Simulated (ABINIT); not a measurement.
## Geometry relaxation of TbS (part 1 of 4)

TbS (Fm-3m, 2 atoms in the cell), computed with Kohn-Sham DFT of a periodic cell, LDA-PZ, DFT+U, JTH PAW LDA v2.0, spin-polarised (ABINIT 10.8.3).

The structure derives from an entry of the Crystallography Open Database.

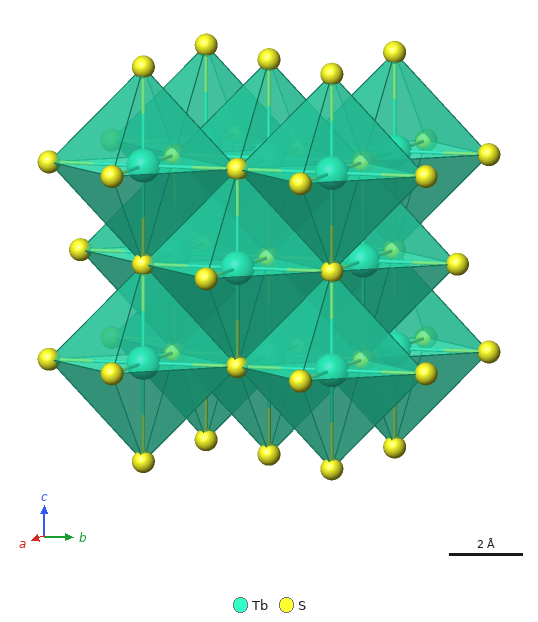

The starting structure (polyhedral view of the cell 4 times as large as that of the calculation, set on its symmetry axes, seen slightly off an axis; polyhedra are completed across the faces of the cell). An atom can appear more than once, as a periodic image.

Input
```
pp_dirpath "./"
pseudos "Tb.LDA_PW-JTH.xml, S.LDA_PW-JTH.xml"

acell 7.3706896757 7.3706896757 7.3706896757
rprim
     0.0000000000     0.7071067812     0.7071067812
     0.7071067812     0.0000000000     0.7071067812
     0.7071067812     0.7071067812     0.0000000000
ntypat 2
znucl 65 16
natom 2
typat 1 2
chkprim 0
chksymtnons 0
tolsym 1.0e-6
xred
            0.0            0.0            0.0
            1/2            1/2            1/2

ecut 20.0
pawecutdg 40.0
ecutsm 0.5

kptopt 1
ngkpt 6 6 6
nshiftk 1
shiftk 0.0 0.0 0.0

ixc -1009

nband 21
occopt 3
tsmear 0.05 eV

nsppol 2
spinat
     0.0000000000     0.0000000000     6.0000000000
     0.0000000000     0.0000000000     0.0000000000

usepawu 1
lpawu 3 -1
upawu 7.0 0.0 eV
jpawu 0.0 0.0 eV

nstep 80
tolvrs 1.0e-10

iomode 3
prteig 0
prtebands 0
prtwf 0
prtden 0

ionmov 2
optcell 2
ntime 50
tolmxf 2.0e-5
dilatmx 1.08
```

Run on 1 thread of Intel Xeon (Sapphire Rapids), 32 GiB of memory available, shared host.

Command:
```bash
abinit run.abi > log 2>&1
```

Log
```
.Version 10.8.3 of ABINIT
 Symmetries : space group Fm -3 m (#225); Bravais cF (face-center cubic)
================================================================================
 Values of the parameters that define the memory need of the present run
     intxc =       0    ionmov =       2      iscf =      17    lmnmax =      32
     lnmax =       8     mgfft =      36  mpssoang =       4    mqgrid =    3001
     natom =       2  nloc_mem =       2    nspden =       2   nspinor =       1
    nsppol =       2      nsym =      48    n1xccc =       1    ntypat =       2
    occopt =       3   xclevel =       1
       mpw =        1536          nfft =       46656          nkpt =          16
 PAW method is used; the additional fine FFT grid is defined by:
   mgfftf=        48    nfftf =    110592
================================================================================
================================================================================

--------------------------------------------------------------------------------
------------- Echo of variables that govern the present computation ------------
--------------------------------------------------------------------------------
 -outvars: echo values of preprocessed input variables --------
            acell      7.3706896757E+00  7.3706896757E+00  7.3706896757E+00 Bohr
              amu      1.58925340E+02  3.20660000E+01
          chkprim           0
      chksymtnons           0
          dilatmx      1.08000000E+00
             ecut      2.00000000E+01 Hartree
           ecutsm      5.00000000E-01 Hartree
           ionmov           2
              ixc       -1009
         kptrlatt        6    0    0      0    6    0      0    0    6
          kptrlen      4.42241381E+01
            lpawu           3      -1
            natom           2
            nband          21
            ngfft          36      36      36
          ngfftdg          48      48      48
             nkpt          16
           nspden           2
           nsppol           2
            nstep          80
             nsym          48
            ntime          50
           ntypat           2
           occopt           3
          optcell           2
        pawecutdg      4.00000000E+01 Hartree
           prtden           0
        prtebands           0
           prteig           0
            prtwf           0
            rprim      0.0000000000E+00  7.0710678120E-01  7.0710678120E-01
                       7.0710678120E-01  0.0000000000E+00  7.0710678120E-01
                       7.0710678120E-01  7.0710678120E-01  0.0000000000E+00
          spgroup         225
           spinat      0.0000000000E+00  0.0000000000E+00  6.0000000000E+00
                       0.0000000000E+00  0.0000000000E+00  0.0000000000E+00
           tolmxf      2.00000000E-05
           tolsym      1.00000000E-06
           tolvrs      1.00000000E-10
           tsmear      1.83746611E-03 Hartree
            typat      1  2
            upawu      2.57245255E-01  0.00000000E+00 Hartree
          usepawu           1
           useylm           1
           xangst      0.0000000000E+00  0.0000000000E+00  0.0000000000E+00
                       2.7579999982E+00  2.7579999982E+00  2.7579999982E+00
            xcart      0.0000000000E+00  0.0000000000E+00  0.0000000000E+00
                       5.2118646518E+00  5.2118646518E+00  5.2118646518E+00
             xred      0.0000000000E+00  0.0000000000E+00  0.0000000000E+00
                       5.0000000000E-01  5.0000000000E-01  5.0000000000E-01
            znucl       65.00000   16.00000

================================================================================

 chkinp: Checking input parameters for consistency.

================================================================================
== DATASET  1 ==================================================================

--- !DatasetInfo
iteration_state: {dtset: 1, }
dimensions: {natom: 2, nkpt: 16, mband: 21, nsppol: 2, nspinor: 1, nspden: 2, mpw: 1536, }
cutoff_energies: {ecut:  20.0, pawecutdg:  40.0, }
electrons: {nelect:   2.50000000E+01, charge:   0.00000000E+00, occopt:   3.00000000E+00, tsmear:   1.83746611E-03, }
meta: {optdriver: 0, ionmov: 2, optcell: 2, iscf: 17, paral_kgb: 0, }
...

 Real(R)+Recip(G) space primitive vectors, cartesian coordinates (Bohr,Bohr^-1):
 R(1)=  0.0000000  5.2118647  5.2118647  G(1)= -0.0959350  0.0959350  0.0959350
 R(2)=  5.2118647  0.0000000  5.2118647  G(2)=  0.0959350 -0.0959350  0.0959350
 R(3)=  5.2118647  5.2118647  0.0000000  G(3)=  0.0959350  0.0959350 -0.0959350
 Unit cell volume ucvol=  2.8314532E+02 bohr^3
 Angles (23,13,12)=  6.00000000E+01  6.00000000E+01  6.00000000E+01 degrees

 Coarse grid specifications (used for wave-functions):

 getcut: wavevector=  0.0000  0.0000  0.0000  ngfft=  36  36  36
         ecut(hartree)=     23.328   => boxcut(ratio)=   2.24642

 getcut : COMMENT -
  Note that boxcut > 2.2 ; recall that boxcut=Gcut(box)/Gcut(sphere) = 2
  is sufficient for exact treatment of convolution.
  Such a large boxcut is a waste : you could raise ecut
  e.g. ecut=   29.430559 Hartrees makes boxcut=2

 Fine grid specifications (used for densities):

 getcut: wavevector=  0.0000  0.0000  0.0000  ngfft=  48  48  48
         ecut(hartree)=     46.656   => boxcut(ratio)=   2.11794

--- Pseudopotential description ------------------------------------------------
- pspini: atom type   1  psp file is ./Tb.LDA_PW-JTH.xml
 Pseudopotential format is: paw10
 basis_size (lnmax)=  8 (lmn_size= 32), orbitals=   0   0   1   1   2   2   3   3
 Spheres core radius: rc_sph= 2.50265922
 Shapefunction is SIN type: shapef(r)=[sin(pi*r/rshp)/(pi*r/rshp)]**2
 Radius for shape functions =  2.31081678
 Compensation charge density is not taken into account in XC energy/potential

- pspini: atom type   2  psp file is ./S.LDA_PW-JTH.xml
 Pseudopotential format is: paw10
 basis_size (lnmax)=  4 (lmn_size=  8), orbitals=   0   0   1   1
 Spheres core radius: rc_sph= 1.90380259
 Shapefunction is SIN type: shapef(r)=[sin(pi*r/rshp)/(pi*r/rshp)]**2
 Radius for shape functions =  1.40128485
 Compensation charge density is not taken into account in XC energy/potential

   2.27995030E+03                                ecore*ucvol(ha*bohr**3)
--------------------------------------------------------------------------------

 ******************************************
 DFT+U Method used: FLL
 ******************************************

================================================================================

=== [ionmov= 2] Broyden-Fletcher-Goldfarb-Shanno method (forces)
================================================================================

--- Iteration: ( 1/50) Internal Cycle: (1/1)
--------------------------------------------------------------------------------

---SELF-CONSISTENT-FIELD CONVERGENCE--------------------------------------------

--- !BeginCycle
iteration_state: {dtset: 1, itime: 1, icycle: 1, }
solver: {iscf: 17, nstep: 80, nline: 4, wfoptalg: 10, }
tolerances: {tolvrs: 1.00E-10, }
...

     iter   Etot(hartree)      deltaE(h)  residm     nres2   difmagsph maxmagsph
 ETOT  1  -159.62407354693    -1.596E+02 2.715E+00 2.396E+03 1.328E-01 1.328E-01
 ETOT  2  -167.16620717571    -7.542E+00 2.431E+00 5.838E+03 1.754E+00 1.886E+00
 ETOT  3  -144.65152177337     2.251E+01 3.901E-01 2.056E+03 1.897E+00 6.129E-02
 ETOT  4  -140.93250781475     3.719E+00 2.608E-01 1.629E+02 4.939E+00 4.928E+00
 ETOT  5  -142.74218431782    -1.810E+00 5.088E+00 1.281E+03 4.904E+00 4.870E-02
 ETOT  6  -141.62414484139     1.118E+00 1.378E-01 1.046E+03 3.883E-02 6.274E-02
 ETOT  7  -141.68288312129    -5.874E-02 4.604E-02 1.051E+03 1.814E-02 5.198E-02
 ETOT  8  -140.83004235847     8.528E-01 3.187E-01 8.310E+01 5.286E+00 5.338E+00
 ETOT  9  -140.87539638775    -4.535E-02 2.177E-02 7.277E+01 1.784E-02 5.333E+00
 ETOT 10  -142.05737134204    -1.182E+00 2.404E+00 1.392E+03 3.632E+00 1.702E+00
 ETOT 11  -140.90075058953     1.157E+00 1.180E+00 6.681E+01 4.231E+00 5.933E+00
 ETOT 12  -141.08575470801    -1.850E-01 1.273E-01 1.097E+02 7.248E-01 6.657E+00
 ETOT 13  -141.08428195767     1.473E-03 4.465E-02 1.195E+02 3.079E-02 6.627E+00
 ETOT 14  -140.96910773310     1.152E-01 9.848E-02 7.098E+01 4.594E-01 6.167E+00
 ETOT 15  -141.01096005860    -4.185E-02 5.415E-02 4.031E+01 4.310E-02 6.124E+00
 ETOT 16  -141.14901810799    -1.381E-01 6.473E-01 6.103E+01 1.398E+00 4.726E+00
 ETOT 17  -141.04858095642     1.004E-01 1.016E-01 2.436E+01 3.084E-01 5.035E+00
 ETOT 18  -141.02499648182     2.358E-02 1.542E-02 1.201E+01 2.347E-01 5.269E+00
 ETOT 19  -141.05189321908    -2.690E-02 1.768E-01 3.120E+01 1.455E+00 6.725E+00
 ETOT 20  -141.03594630747     1.595E-02 1.419E-02 2.099E+01 1.528E-01 6.572E+00
 ETOT 21  -141.02391662926     1.203E-02 9.443E-02 1.338E+00 5.385E-01 6.033E+00
 ETOT 22  -141.02369724050     2.194E-04 1.570E-02 9.035E-01 2.419E-01 5.791E+00
 ETOT 23  -141.02471756096    -1.020E-03 1.128E-03 5.949E-01 6.364E-02 5.855E+00
 ETOT 24  -141.02491284680    -1.953E-04 6.640E-04 6.341E-01 3.756E-02 5.818E+00
 ETOT 25  -141.02485373216     5.911E-05 1.697E-03 1.404E-01 1.236E-01 5.941E+00
 ETOT 26  -141.02453377719     3.200E-04 8.071E-04 1.036E-01 3.185E-02 5.909E+00
 ETOT 27  -141.02459994284    -6.617E-05 1.774E-04 1.630E-01 1.423E-02 5.895E+00
 ETOT 28  -141.02446790631     1.320E-04 2.356E-04 5.308E-03 4.979E-02 5.945E+00
 ETOT 29  -141.02446335923     4.547E-06 8.205E-05 1.074E-03 6.526E-03 5.951E+00
 ETOT 30  -141.02446508017    -1.721E-06 2.791E-05 4.295E-04 1.005E-03 5.950E+00
 ETOT 31  -141.02446483324     2.469E-07 1.594E-05 1.146E-05 2.520E-03 5.953E+00
 ETOT 32  -141.02446488203    -4.880E-08 9.029E-06 3.694E-06 5.235E-04 5.952E+00
 ETOT 33  -141.02446489943    -1.740E-08 2.530E-06 3.734E-06 2.450E-04 5.953E+00
 ETOT 34  -141.02446489748     1.951E-09 2.511E-06 1.291E-07 2.143E-04 5.952E+00
 ETOT 35  -141.02446489941    -1.927E-09 3.876E-07 5.302E-07 8.119E-05 5.952E+00
 ETOT 36  -141.02446489884     5.737E-10 5.733E-07 9.974E-08 5.655E-05 5.952E+00
 ETOT 37  -141.02446489868     1.541E-10 2.717E-07 6.397E-09 2.986E-05 5.952E+00
 ETOT 38  -141.02446489869    -5.542E-12 2.247E-07 4.262E-09 2.166E-05 5.952E+00
 ETOT 39  -141.02446489868     2.387E-12 8.977E-08 3.545E-10 1.102E-05 5.952E+00
 ETOT 40  -141.02446489869    -1.279E-12 7.799E-08 2.607E-11 2.723E-06 5.952E+00

 At SCF step   40       nres2   =  2.61E-11 < tolvrs=  1.00E-10 =>converged.

 Cartesian components of stress tensor (hartree/bohr^3)
  sigma(1 1)=  1.46323261E-04  sigma(3 2)=  0.00000000E+00
  sigma(2 2)=  1.46323261E-04  sigma(3 1)=  0.00000000E+00
  sigma(3 3)=  1.46323261E-04  sigma(2 1)=  0.00000000E+00

--- !ResultsGS
iteration_state: {dtset: 1, itime: 1, icycle: 1, }
comment   : Summary of ground state results
lattice_vectors:
- [  0.0000000,   5.2118647,   5.2118647, ]
- [  5.2118647,   0.0000000,   5.2118647, ]
- [  5.2118647,   5.2118647,   0.0000000, ]
lattice_lengths: [   7.37069,    7.37069,    7.37069, ]
lattice_angles: [ 60.000,  60.000,  60.000, ] # degrees, (23, 13, 12)
lattice_volume:   2.8314532E+02
convergence: {deltae: -1.279E-12, res2:  2.607E-11, residm:  7.799E-08, diffor: null, }
etotal    :  -1.41024465E+02
entropy   :   0.00000000E+00
fermie    :   2.17708141E-01
cartesian_stress_tensor: # hartree/bohr^3
- [  1.46323261E-04,   0.00000000E+00,   0.00000000E+00, ]
- [  0.00000000E+00,   1.46323261E-04,   0.00000000E+00, ]
- [  0.00000000E+00,   0.00000000E+00,   1.46323261E-04, ]
pressure_GPa:  -4.3050E+00
xred      :
- [  0.0000E+00,   0.0000E+00,   0.0000E+00, Tb]
- [  5.0000E-01,   5.0000E-01,   5.0000E-01,  S]
cartesian_forces: # hartree/bohr
- [ -0.00000000E+00,  -0.00000000E+00,  -0.00000000E+00, ]
- [ -0.00000000E+00,  -0.00000000E+00,  -0.00000000E+00, ]
force_length_stats: {min:   0.00000000E+00, max:   0.00000000E+00, mean:   0.00000000E+00, }
...

 Integrated electronic and magnetization densities in atomic spheres:
 ------------------------------------------------------------------------------------------------------------
 Radius=ratsph(iatom), smearing ratsm=  0.0000. Diff(up-dn)=approximate z local magnetic moment.
    Atom    Radius    up_density   dn_density  Total(up+dn)  Diff(up-dn)
    1 Tb   2.50266    11.257613     5.305228     16.562841     5.952386
    2  S   1.90380     1.806856     1.822335      3.629190    -0.015479
 ------------------------------------------------------------------------------------------------------------
  Sum:                13.064469     7.127562     20.192031     5.936907
 Total magnetization (from the atomic spheres):                5.936907
 Total magnetization (exact up - dn):                          5.935371

 ---------- DFT+U DATA ---------------------------------------------------

 ====== For Atom     1, occupations for correlated orbitals. lpawu =   3

 Atom   1. Occ. for lpawu and for spin  1 =   6.95245
 Atom   1. Occ. for lpawu and for spin  2 =   1.08463
 => On atom   1,  local Mag. for lpawu is       -5.867819

 == Occupation matrix for correlated orbitals:

 Occupation matrix for spin  1
     0.99353    0.00000    0.00067    0.00000    0.00000    0.00000    0.00000
     0.00000    0.99231    0.00000    0.00000    0.00000    0.00000    0.00000
     0.00067    0.00000    0.99318    0.00000    0.00000    0.00000    0.00000
     0.00000    0.00000    0.00000    0.99405    0.00000    0.00000    0.00000
     0.00000    0.00000    0.00000    0.00000    0.99318    0.00000   -0.00067
     0.00000    0.00000    0.00000    0.00000    0.00000    0.99266    0.00000
     0.00000    0.00000    0.00000    0.00000   -0.00067    0.00000    0.99353

 Occupation matrix for spin  2
     0.22421    0.00000    0.17122    0.00000    0.00000    0.00000    0.00000
     0.00000    0.00463    0.00000    0.00000    0.00000    0.00000    0.00000
     0.17122    0.00000    0.13579    0.00000    0.00000    0.00000    0.00000
     0.00000    0.00000    0.00000    0.35684    0.00000    0.00000    0.00000
     0.00000    0.00000    0.00000    0.00000    0.13579    0.00000   -0.17122
     0.00000    0.00000    0.00000    0.00000    0.00000    0.00317    0.00000
     0.00000    0.00000    0.00000    0.00000   -0.17122    0.00000    0.22421

---OUTPUT-----------------------------------------------------------------------

 Cartesian coordinates (xcart) [bohr]
  0.00000000000000E+00  0.00000000000000E+00  0.00000000000000E+00
  5.21186465180830E+00  5.21186465180830E+00  5.21186465180830E+00
 Reduced coordinates (xred)
  0.00000000000000E+00  0.00000000000000E+00  0.00000000000000E+00
  5.00000000000000E-01  5.00000000000000E-01  5.00000000000000E-01
 Cartesian forces (fcart) [Ha/bohr]; max,rms= 0.00000E+00 0.00000E+00 (free atoms)
 -0.00000000000000E+00 -0.00000000000000E+00 -0.00000000000000E+00
 -0.00000000000000E+00 -0.00000000000000E+00 -0.00000000000000E+00
 Gradient of E wrt nuclear positions in reduced coordinates (gred)
  0.00000000000000E+00  0.00000000000000E+00  0.00000000000000E+00
  0.00000000000000E+00  0.00000000000000E+00  0.00000000000000E+00
 Scale of Primitive Cell (acell) [bohr]
  7.37068967570000E+00  7.37068967570000E+00  7.37068967570000E+00
 Real space primitive translations (rprimd) [bohr]
  0.00000000000000E+00  5.21186465180830E+00  5.21186465180830E+00
  5.21186465180830E+00  0.00000000000000E+00  5.21186465180830E+00
  5.21186465180830E+00  5.21186465180830E+00  0.00000000000000E+00
 Unitary Cell Volume (ucvol) [Bohr^3]=  2.83145316472583E+02
 Angles (23,13,12)= [degrees]
  6.00000000000000E+01  6.00000000000000E+01  6.00000000000000E+01
 Lengths [Bohr]
  7.37068967584023E+00  7.37068967584023E+00  7.37068967584023E+00
 Stress tensor in cartesian coordinates (strten) [Ha/bohr^3]
  1.46323260846865E-04  0.00000000000000E+00  0.00000000000000E+00
  0.00000000000000E+00  1.46323260846876E-04  0.00000000000000E+00
  0.00000000000000E+00  0.00000000000000E+00  1.46323260846886E-04
 Total energy (etotal) [Ha]= -1.41024464898686E+02

--- Iteration: ( 2/50) Internal Cycle: (1/1)
--------------------------------------------------------------------------------

---SELF-CONSISTENT-FIELD CONVERGENCE--------------------------------------------
```

Cost: the LDA-PZ+U cell relaxation behind this (2 atoms in its input) took 5.4 min of wall time on one thread of Intel Xeon Platinum 8488C (Sapphire Rapids). The machine was shared, so the time is rough.
